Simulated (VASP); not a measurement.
Efg calculation of AlSi$_{23}$C$_{24}$ (charge −1) (part 1 of 4)

AlSi$_{23}$C$_{24}$ (defect cell, 48 atoms in the cell, total charge −1), computed with Kohn-Sham DFT of a periodic cell, PBE, VASP PAW PBE potentials, recommended, no spin polarisation (VASP 6.6.1).

The structure derives from an entry of the Crystallography Open Database. It belongs to a series of runs on one base structure; here: Al on a Si site, charge -1, host positions.

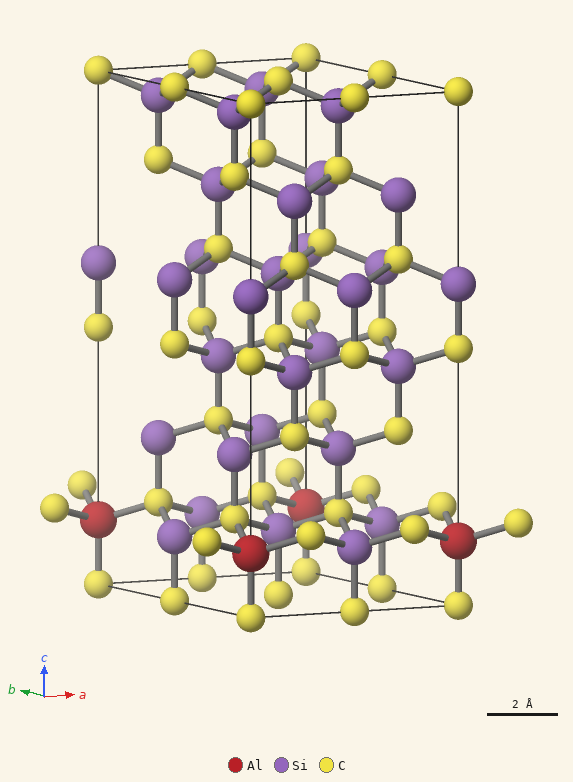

Figure 1. The structure as given in the input (ball-and-stick view of the cell of the calculation, seen at an oblique angle; bonded neighbours outside the cell are drawn too). An atom can appear more than once, as a periodic image.

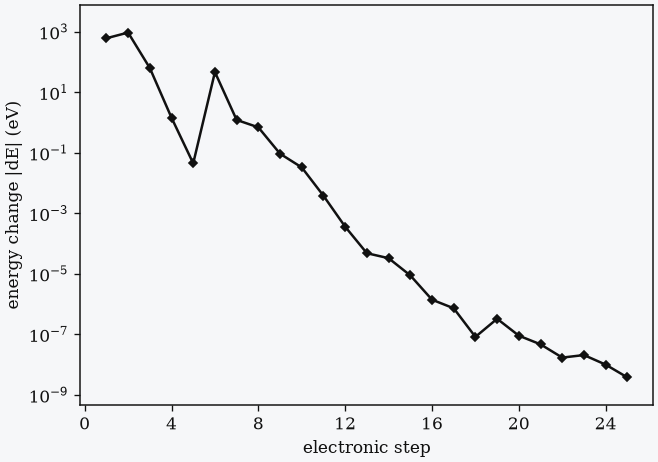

Figure 2. Convergence of the self-consistent field: energy change |dE| against the electronic step. It takes 25 electronic steps. The density is held fixed in the first few steps, and dE rises again when its update begins.

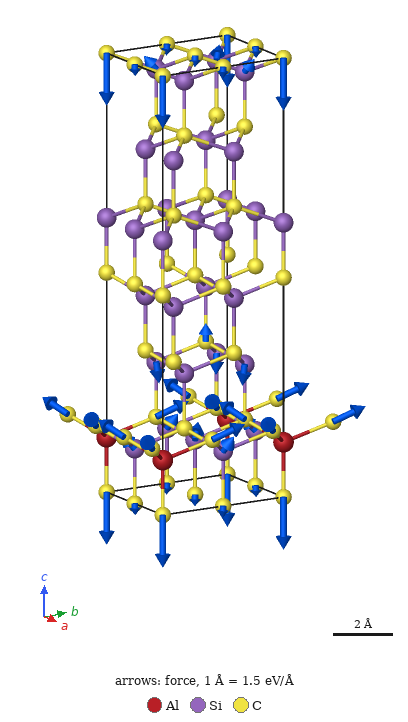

Figure 3. Forces on the atoms as blue arrows (ball-and-stick view of the cell of the calculation, seen slightly off an axis; bonded neighbours outside the cell are drawn too); the smallest are left out. The largest act on C25 (2.74 eV/Å); C33, C34, C36 (1.91 eV/Å); Si9, Si10, Si12 (1.14 eV/Å); Si2, Si3, Si4 (1.12 eV/Å), among others. Atoms are counted from 1 in the order of the input and aren't labelled in the picture. The geometry is not a stationary point of this energy.

The input and output of the run follow.

## INCAR
```
ALGO = Fast
EDIFF = 1E-8
ENCUT = 520
GGA = PE
ISIF = 2
ISMEAR = -1
LASPH = T
LCHARG = F
LEFG = T
LREAL = Auto
LWAVE = F
NBANDS = 126
NELECT = 192.0
NELM = 100
PREC = Accurate
SIGMA = 0.01
```

## KPOINTS
```
k-points
0
Gamma
  4 4 2
```

## POSCAR
```
AlSi23C24
1.0
    6.1900000000      0.0000000000      0.0000000000
   -3.0950000000      5.3606972494      0.0000000000
    0.0000000000      0.0000000000     15.1700000000
Al Si C
1 23 24
Direct
    0.0000000000      0.0000000000      0.1250000000
    0.0000000000      0.5000000000      0.1250000000
    0.5000000000      0.0000000000      0.1250000000
    0.5000000000      0.5000000000      0.1250000000
    0.0000000000      0.0000000000      0.6250000000
    0.0000000000      0.5000000000      0.6250000000
    0.5000000000      0.0000000000      0.6250000000
    0.5000000000      0.5000000000      0.6250000000
    0.1666666666      0.3333333334      0.2917000000
    0.1666666666      0.8333333334      0.2917000000
    0.6666666666      0.3333333334      0.2917000000
    0.6666666666      0.8333333334      0.2917000000
    0.3333333334      0.1666666666      0.7917000000
    0.3333333334      0.6666666666      0.7917000000
    0.8333333334      0.1666666666      0.7917000000
    0.8333333334      0.6666666666      0.7917000000
    0.1666666666      0.3333333334      0.9583000000
    0.1666666666      0.8333333334      0.9583000000
    0.6666666666      0.3333333334      0.9583000000
    0.6666666666      0.8333333334      0.9583000000
    0.3333333334      0.1666666666      0.4583000000
    0.3333333334      0.6666666666      0.4583000000
    0.8333333334      0.1666666666      0.4583000000
    0.8333333334      0.6666666666      0.4583000000
    0.0000000000      0.0000000000      0.0000000000
    0.0000000000      0.5000000000      0.0000000000
    0.5000000000      0.0000000000      0.0000000000
    0.5000000000      0.5000000000      0.0000000000
    0.0000000000      0.0000000000      0.5000000000
    0.0000000000      0.5000000000      0.5000000000
    0.5000000000      0.0000000000      0.5000000000
    0.5000000000      0.5000000000      0.5000000000
    0.1666666666      0.3333333334      0.1667000000
    0.1666666666      0.8333333334      0.1667000000
    0.6666666666      0.3333333334      0.1667000000
    0.6666666666      0.8333333334      0.1667000000
    0.3333333334      0.1666666666      0.6667000000
    0.3333333334      0.6666666666      0.6667000000
    0.8333333334      0.1666666666      0.6667000000
    0.8333333334      0.6666666666      0.6667000000
    0.1666666666      0.3333333334      0.8333000000
    0.1666666666      0.8333333334      0.8333000000
    0.6666666666      0.3333333334      0.8333000000
    0.6666666666      0.8333333334      0.8333000000
    0.3333333334      0.1666666666      0.3333000000
    0.3333333334      0.6666666666      0.3333000000
    0.8333333334      0.1666666666      0.3333000000
    0.8333333334      0.6666666666      0.3333000000
```

Command:
```bash
cat potpaw_PBE.64/Al/POTCAR potpaw_PBE.64/Si/POTCAR potpaw_PBE.64/C/POTCAR > POTCAR
mpirun -np 1 vasp_std > vasp.out
```

## OSZICAR
```
N       E                     dE             d eps       ncg     rms          rms(c)
DAV:   1     0.608271459448E+03    0.60827E+03   -0.87833E+04  2016   0.138E+03
DAV:   2    -0.330594647238E+03   -0.93887E+03   -0.88614E+03  2528   0.239E+02
DAV:   3    -0.394057086670E+03   -0.63462E+02   -0.62871E+02  2440   0.599E+01
DAV:   4    -0.395500604126E+03   -0.14435E+01   -0.14371E+01  2408   0.992E+00
DAV:   5    -0.395545553285E+03   -0.44949E-01   -0.44859E-01  2408   0.165E+00    0.427E+01
RMM:   6    -0.349176171470E+03    0.46369E+02   -0.13286E+02  2111   0.224E+01    0.195E+01
RMM:   7    -0.350395997198E+03   -0.12198E+01   -0.55077E+01  2247   0.154E+01    0.931E+00
RMM:   8    -0.349701211178E+03    0.69479E+00   -0.68731E+00  2218   0.617E+00    0.311E+00
RMM:   9    -0.349607904517E+03    0.93307E-01   -0.46256E-01  2389   0.221E+00    0.104E+00
RMM:  10    -0.349575001506E+03    0.32903E-01   -0.21234E-01  2460   0.899E-01    0.341E-01
RMM:  11    -0.349578816702E+03   -0.38152E-02   -0.26319E-02  2411   0.373E-01    0.214E-01
RMM:  12    -0.349579178765E+03   -0.36206E-03   -0.10334E-02  2428   0.216E-01    0.987E-02
RMM:  13    -0.349579130507E+03    0.48257E-04   -0.42960E-03  2408   0.136E-01    0.708E-02
RMM:  14    -0.349579097504E+03    0.33003E-04   -0.55449E-04  2419   0.584E-02    0.282E-02
RMM:  15    -0.349579106417E+03   -0.89123E-05   -0.13681E-04  2446   0.251E-02    0.108E-02
RMM:  16    -0.349579107821E+03   -0.14047E-05   -0.30471E-05  2553   0.110E-02    0.271E-03
RMM:  17    -0.349579108553E+03   -0.73110E-06   -0.40324E-06  2481   0.461E-03    0.269E-03
RMM:  18    -0.349579108636E+03   -0.83000E-07   -0.94978E-07  2485   0.227E-03    0.122E-03
RMM:  19    -0.349579108306E+03    0.32905E-06   -0.52205E-07  2408   0.157E-03    0.855E-04
RMM:  20    -0.349579108397E+03   -0.90989E-07   -0.67408E-08  2172   0.712E-04    0.452E-04
RMM:  21    -0.349579108350E+03    0.47050E-07   -0.24506E-08  1632   0.364E-04    0.288E-04
RMM:  22    -0.349579108368E+03   -0.17182E-07   -0.45817E-09  1408   0.167E-04    0.194E-04
RMM:  23    -0.349579108388E+03   -0.20835E-07   -0.26417E-09  1383   0.119E-04    0.786E-05
RMM:  24    -0.349579108378E+03    0.10052E-07   -0.27215E-10   787   0.597E-05    0.683E-05
RMM:  25    -0.349579108382E+03   -0.38053E-08   -0.14608E-10   693   0.568E-05
   1 F= -.34957911E+03 E0= -.34957911E+03  d E =-.310471E-13
```

## Parts of OUTCAR
```
EDIFF = 1E-8
   ENCUT = 520
   GGA = PE
   ISIF = 2
   ISMEAR = -1
   LASPH = T
   LREAL = Auto
   NELECT = 192.0
   NELM = 100
   PREC = Accurate

 ion  position               nearest neighbor table
   1  0.000  0.000  0.125-  34 1.90  33 1.90  36 1.90  25 1.90   2 3.09   4 3.09   2 3.09   4 3.09
                             3 3.10   3 3.10  18 3.10  10 3.10   9 3.10  17 3.10  20 3.10  12 3.10
   2  0.000  0.500  0.125-  33 1.90  34 1.90  35 1.90  26 1.90   1 3.09   3 3.09   1 3.09   3 3.09
                             4 3.10   4 3.10  17 3.10   9 3.10  18 3.10  10 3.10  19 3.10  11 3.10
   3  0.500  0.000  0.125-  36 1.90  35 1.90  34 1.90  27 1.90   2 3.09   4 3.09   4 3.09   2 3.09
                             1 3.10   1 3.10  20 3.10  12 3.10  11 3.10  19 3.10  18 3.10  10 3.10
   4  0.500  0.500  0.125-  35 1.90  36 1.90  33 1.90  28 1.90   1 3.09   3 3.09   3 3.09   1 3.09
                             2 3.10   2 3.10  19 3.10  11 3.10  20 3.10  12 3.10  17 3.10   9 3.10
   5  0.000  0.000  0.625-  39 1.90  40 1.90  37 1.90  29 1.90   6 3.09   8 3.09   6 3.09   8 3.09
                             7 3.10   7 3.10  23 3.10  15 3.10  24 3.10  16 3.10  21 3.10  13 3.10
   6  0.000  0.500  0.625-  40 1.90  39 1.90  38 1.90  30 1.90   5 3.09   7 3.09   5 3.09   7 3.09
                             8 3.10   8 3.10  24 3.10  16 3.10  15 3.10  23 3.10  22 3.10  14 3.10
   7  0.500  0.000  0.625-  37 1.90  38 1.90  39 1.90  31 1.90   6 3.09   8 3.09   8 3.09   6 3.09
                             5 3.10   5 3.10  21 3.10  13 3.10  22 3.10  14 3.10  23 3.10  15 3.10
   8  0.500  0.500  0.625-  38 1.90  37 1.90  40 1.90  32 1.90   5 3.09   7 3.09   7 3.09   5 3.09
                             6 3.10   6 3.10  22 3.10  14 3.10  13 3.10  21 3.10  24 3.10  16 3.10
   9  0.167  0.333  0.292-  46 1.90  47 1.90  45 1.90  33 1.90  10 3.09  12 3.09  10 3.09  12 3.09
                            11 3.10  11 3.10  22 3.10  23 3.10  21 3.10   2 3.10   1 3.10   4 3.10
  10  0.167  0.833  0.292-  45 1.90  48 1.90  46 1.90  34 1.90   9 3.09  11 3.09   9 3.09  11 3.09
                            12 3.10  12 3.10  21 3.10  24 3.10  22 3.10   1 3.10   2 3.10   3 3.10
  11  0.667  0.333  0.292-  48 1.90  45 1.90  47 1.90  35 1.90  10 3.09  12 3.09  12 3.09  10 3.09
                             9 3.10   9 3.10  24 3.10  21 3.10  23 3.10   4 3.10   3 3.10   2 3.10
  12  0.667  0.833  0.292-  47 1.90  46 1.90  48 1.90  36 1.90   9 3.09  11 3.09  11 3.09   9 3.09
                            10 3.10  10 3.10  23 3.10  22 3.10  24 3.10   3 3.10   4 3.10   1 3.10
  13  0.333  0.167  0.792-  42 1.90  43 1.90  41 1.90  37 1.90  14 3.09  16 3.09  14 3.09  16 3.09
                            15 3.10  15 3.10  18 3.10  19 3.10  17 3.10   7 3.10   8 3.10   5 3.10
  14  0.333  0.667  0.792-  41 1.90  44 1.90  42 1.90  38 1.90  13 3.09  15 3.09  13 3.09  15 3.09
                            16 3.10  16 3.10  17 3.10  20 3.10  18 3.10   8 3.10   7 3.10   6 3.10
  15  0.833  0.167  0.792-  44 1.90  41 1.90  43 1.90  39 1.90  14 3.09  16 3.09  16 3.09  14 3.09
                            13 3.10  13 3.10  20 3.10  17 3.10  19 3.10   5 3.10   6 3.10   7 3.10
  16  0.833  0.667  0.792-  43 1.90  42 1.90  44 1.90  40 1.90  13 3.09  15 3.09  15 3.09  13 3.09
                            14 3.10  14 3.10  19 3.10  18 3.10  20 3.10   6 3.10   5 3.10   8 3.10
  17  0.167  0.333  0.958-  26 1.90  25 1.90  28 1.90  41 1.90  18 3.09  20 3.09  18 3.09  20 3.09
                            19 3.10  19 3.10  14 3.10  15 3.10  13 3.10   2 3.10   1 3.10   4 3.10
  18  0.167  0.833  0.958-  25 1.90  26 1.90  27 1.90  42 1.90  17 3.09  19 3.09  17 3.09  19 3.09
                            20 3.10  20 3.10  13 3.10  16 3.10  14 3.10   1 3.10   2 3.10   3 3.10
  19  0.667  0.333  0.958-  28 1.90  27 1.90  26 1.90  43 1.90  18 3.09  20 3.09  20 3.09  18 3.09
                            17 3.10  17 3.10  16 3.10  13 3.10  15 3.10   4 3.10   3 3.10   2 3.10
  20  0.667  0.833  0.958-  27 1.90  28 1.90  25 1.90  44 1.90  17 3.09  19 3.09  19 3.09  17 3.09
                            18 3.10  18 3.10  15 3.10  14 3.10  16 3.10   3 3.10   4 3.10   1 3.10
  21  0.333  0.167  0.458-  31 1.90  32 1.90  29 1.90  45 1.90  22 3.09  24 3.09  22 3.09  24 3.09
                            23 3.10  23 3.10  10 3.10  11 3.10   9 3.10   7 3.10   8 3.10   5 3.10
  22  0.333  0.667  0.458-  32 1.90  31 1.90  30 1.90  46 1.90  21 3.09  23 3.09  21 3.09  23 3.09
                            24 3.10  24 3.10   9 3.10  12 3.10  10 3.10   8 3.10   7 3.10   6 3.10
  23  0.833  0.167  0.458-  29 1.90  30 1.90  31 1.90  47 1.90  22 3.09  24 3.09  24 3.09  22 3.09
                            21 3.10  21 3.10  12 3.10   9 3.10  11 3.10   5 3.10   6 3.10   7 3.10
  24  0.833  0.667  0.458-  30 1.90  29 1.90  32 1.90  48 1.90  21 3.09  23 3.09  23 3.09  21 3.09
                            22 3.10  22 3.10  11 3.10  10 3.10  12 3.10   6 3.10   5 3.10   8 3.10
  25  0.000  0.000  0.000-  18 1.90  17 1.90  20 1.90   1 1.90
  26  0.000  0.500  0.000-  17 1.90  18 1.90  19 1.90   2 1.90
  27  0.500  0.000  0.000-  20 1.90  19 1.90  18 1.90   3 1.90
  28  0.500  0.500  0.000-  19 1.90  20 1.90  17 1.90   4 1.90
  29  0.000  0.000  0.500-  23 1.90  24 1.90  21 1.90   5 1.90
  30  0.000  0.500  0.500-  24 1.90  23 1.90  22 1.90   6 1.90
  31  0.500  0.000  0.500-  21 1.90  22 1.90  23 1.90   7 1.90
  32  0.500  0.500  0.500-  22 1.90  21 1.90  24 1.90   8 1.90
  33  0.167  0.333  0.167-   2 1.90   1 1.90   4 1.90   9 1.90
  34  0.167  0.833  0.167-   1 1.90   2 1.90   3 1.90  10 1.90
  35  0.667  0.333  0.167-   4 1.90   3 1.90   2 1.90  11 1.90
  36  0.667  0.833  0.167-   3 1.90   4 1.90   1 1.90  12 1.90
  37  0.333  0.167  0.667-   7 1.90   8 1.90   5 1.90  13 1.90
  38  0.333  0.667  0.667-   8 1.90   7 1.90   6 1.90  14 1.90
  39  0.833  0.167  0.667-   5 1.90   6 1.90   7 1.90  15 1.90
  40  0.833  0.667  0.667-   6 1.90   5 1.90   8 1.90  16 1.90
  41  0.167  0.333  0.833-  14 1.90  15 1.90  13 1.90  17 1.90
  42  0.167  0.833  0.833-  13 1.90  16 1.90  14 1.90  18 1.90
  43  0.667  0.333  0.833-  16 1.90  13 1.90  15 1.90  19 1.90
  44  0.667  0.833  0.833-  15 1.90  14 1.90  16 1.90  20 1.90
  45  0.333  0.167  0.333-  10 1.90  11 1.90   9 1.90  21 1.90
  46  0.333  0.667  0.333-   9 1.90  12 1.90  10 1.90  22 1.90
  47  0.833  0.167  0.333-  12 1.90   9 1.90  11 1.90  23 1.90
  48  0.833  0.667  0.333-  11 1.90  10 1.90  12 1.90  24 1.90

  LATTYP: Found a hexagonal cell.
 ALAT       =     6.1900000000
 C/A-ratio  =     2.4507269790

  Lattice vectors:

 A1 = (   6.1900000000,   0.0000000000,   0.0000000000)
 A2 = (  -3.0950000000,   5.3606972494,   0.0000000000)
 A3 = (   0.0000000000,   0.0000000000,  15.1700000000)

Analysis of symmetry for initial positions (statically):
=====================================================================
 Subroutine PRICEL returns:
 Original cell was already a primitive cell.

 Routine SETGRP: Setting up the symmetry group for a
 hexagonal supercell.

 Subroutine GETGRP returns: Found  6 space group operations
 (whereof  6 operations were pure point group operations)
 out of a pool of 24 trial point group operations.

The static configuration has the point symmetry C_3v.

Analysis of symmetry for dynamics (positions and initial velocities):
=====================================================================
 Subroutine PRICEL returns:
 Original cell was already a primitive cell.

 Routine SETGRP: Setting up the symmetry group for a
 hexagonal supercell.

 Subroutine GETGRP returns: Found  6 space group operations
 (whereof  6 operations were pure point group operations)
 out of a pool of 24 trial point group operations.

The dynamic configuration has the point symmetry C_3v.

 Subroutine INISYM returns: Found  6 space group operations
 (whereof  6 operations are pure point group operations),
 and found     1 'primitive' translations

----------------------------------------------------------------------------------------

                                     Primitive cell

  volume of cell :     503.3818

  direct lattice vectors                    reciprocal lattice vectors
     6.190000000  0.000000000  0.000000000     0.161550889  0.093271449  0.000000000
    -3.095000000  5.360697249  0.000000000     0.000000000  0.186542898  0.000000000
     0.000000000  0.000000000 15.170000000     0.000000000  0.000000000  0.065919578

  length of vectors
     6.190000000  6.190000000 15.170000000     0.186542898  0.186542898  0.065919578

  position of ions in fractional coordinates (direct lattice)
     0.000000000  0.000000000  0.125000000
     0.000000000  0.500000000  0.125000000
     0.500000000  0.000000000  0.125000000
     0.500000000  0.500000000  0.125000000
     0.000000000  0.000000000  0.625000000
     0.000000000  0.500000000  0.625000000
     0.500000000  0.000000000  0.625000000
     0.500000000  0.500000000  0.625000000
     0.166666667  0.333333333  0.291700000
     0.166666667  0.833333333  0.291700000
     0.666666667  0.333333333  0.291700000
     0.666666667  0.833333333  0.291700000
     0.333333333  0.166666667  0.791700000
     0.333333333  0.666666667  0.791700000
     0.833333333  0.166666667  0.791700000
     0.833333333  0.666666667  0.791700000
     0.166666667  0.333333333  0.958300000
     0.166666667  0.833333333  0.958300000
     0.666666667  0.333333333  0.958300000
     0.666666667  0.833333333  0.958300000
     0.333333333  0.166666667  0.458300000
     0.333333333  0.666666667  0.458300000
     0.833333333  0.166666667  0.458300000
     0.833333333  0.666666667  0.458300000
     0.000000000  0.000000000  0.000000000
     0.000000000  0.500000000  0.000000000
     0.500000000  0.000000000  0.000000000
     0.500000000  0.500000000  0.000000000
     0.000000000  0.000000000  0.500000000
     0.000000000  0.500000000  0.500000000
     0.500000000  0.000000000  0.500000000
     0.500000000  0.500000000  0.500000000
     0.166666667  0.333333333  0.166700000
     0.166666667  0.833333333  0.166700000
     0.666666667  0.333333333  0.166700000
     0.666666667  0.833333333  0.166700000
     0.333333333  0.166666667  0.666700000
     0.333333333  0.666666667  0.666700000
     0.833333333  0.166666667  0.666700000
     0.833333333  0.666666667  0.666700000
     0.166666667  0.333333333  0.833300000
     0.166666667  0.833333333  0.833300000
     0.666666667  0.333333333  0.833300000
     0.666666667  0.833333333  0.833300000
     0.333333333  0.166666667  0.333300000
     0.333333333  0.666666667  0.333300000
     0.833333333  0.166666667  0.333300000
     0.833333333  0.666666667  0.333300000
```

Cost: the VASP run behind this (48 atoms in its input) took 11 min of wall time on one MPI rank of Intel Xeon 6975P-C (Granite Rapids). The machine was shared with other jobs, which can slow a run.
